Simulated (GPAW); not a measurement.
# CsPbBr₃: electron bands

CsPbBr₃ in the cubic space group Pm3̄m; a = 5.949 Å. These bands were computed with LDA in GPAW (a plane-wave cutoff of 450 eV). Dots are the computed points. Zero is the top of the valence band.

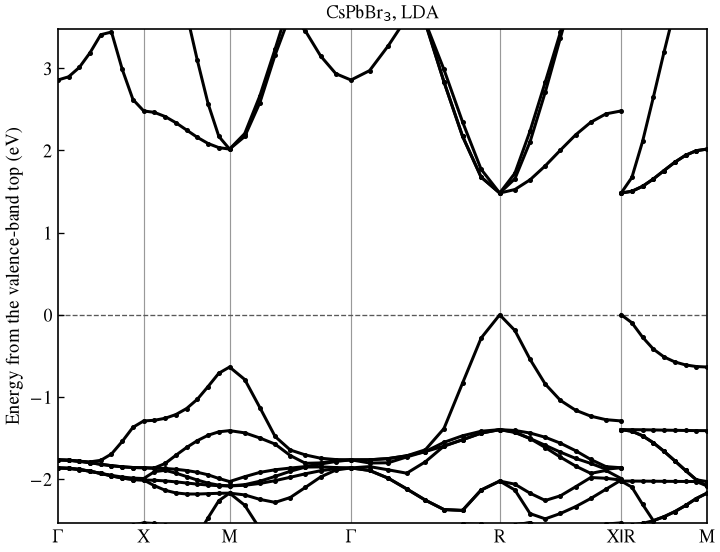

Both band edges lie at R on this path. The smallest gap on the path, 1.48 eV, is a vertical one to within 0.01 eV. Gaps from LDA tend to fall short of measured ones, often by a third or more. The run leaves out spin–orbit coupling, which for Pb splits and shifts bands noticeably.

Wall times in the study that this comes from, which may hold more runs than are used here (GPAW, LDA, CsPbBr3, 5 atoms, cutoff 450 eV), all on 4 MPI ranks of AMD EPYC 9R14 (Zen 4), shared host:

| run | k-mesh | wall time |
| --- | --- | --- |
| SCF | 4×4×4 | 7.8 s |
| bands | – | 19 s |

Each time is that of one step. Some steps read the files of earlier runs, which need not all be listed here.
